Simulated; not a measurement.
# B_Cs in CsBr: formation energy and charge states

B on a Cs site (B_Cs) in CsBr (Pm3̄m), in a supercell of 54 atoms, by HSE06. Formation energies are given with chemical potentials of the pure elements. For Cs that is the Cs-rich limit. Other conditions shift all charge states alike, by an amount that depends on the compounds of B too. The solid line is the lowest formation energy, dotted lines continue each charge state, and the slope is the charge.

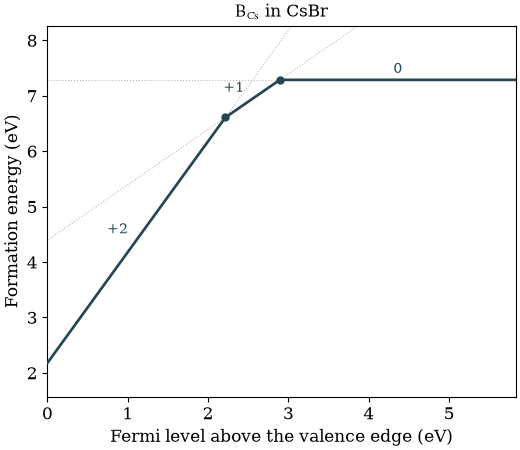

From the valence edge to the conduction edge the lowest charge state goes +2 → +1 → 0. The transition levels are ε(+2/+1) = 2.21 eV and ε(+1/0) = 2.89 eV, counted from the valence edge.

Charge states from +2 to 0 were run. The corrections for finite cell size reach 0.73 eV. The gap is 5.83 eV in HSE06. The chemical potential of B is that of the pure element; where a compound with the host's elements holds it more firmly, the true limit is lower, which raises all these energies alike and leaves the levels alone.

Unless a measurement is named, the values are calculated.

Measured cost of this study's runs, whether or not they are used above, all on 8 threads of Arm Neoverse V2, shared host:

| run | level | formula | atoms | charge | k-mesh | cutoff | wall time |
| --- | --- | --- | --- | --- | --- | --- | --- |
| relaxation of atoms, from a saved state | HSE06 | Cs26BBr27 | 54 | 0 | 1×1×1 | 420 eV | 5.1 min |
| relaxation of atoms, from a saved state | HSE06, spin-polarised | Cs26BBr27 | 54 | +1 | 1×1×1 | 420 eV | 7.4 min |
| relaxation of atoms, from a saved state | HSE06 | Cs26BBr27 | 54 | +2 | 1×1×1 | 420 eV | 5 min |
| SCF, from a saved state | HSE06 | Cs26BBr27 | 54 | 0 | 1×1×1 | 420 eV | 5.8 min |
| SCF and fields at the nuclei, from a saved state | HSE06, spin-polarised | Cs26BBr27 | 54 | +1 | 1×1×1 | 420 eV | 13 min |
| SCF, from a saved state | HSE06 | Cs26BBr27 | 54 | +2 | 1×1×1 | 420 eV | 5.9 min |
| SCF and bands | HSE06 | CsBr | 2 | 0 | 3×3×3 | 420 eV | 14 min |
| place-levels (post-processing) | HSE06 | Cs26BBr27 | 54 | 0 | – | – | 0.16 s |

Each time is that of one step. Some steps read the files of earlier runs, which need not all be listed here.
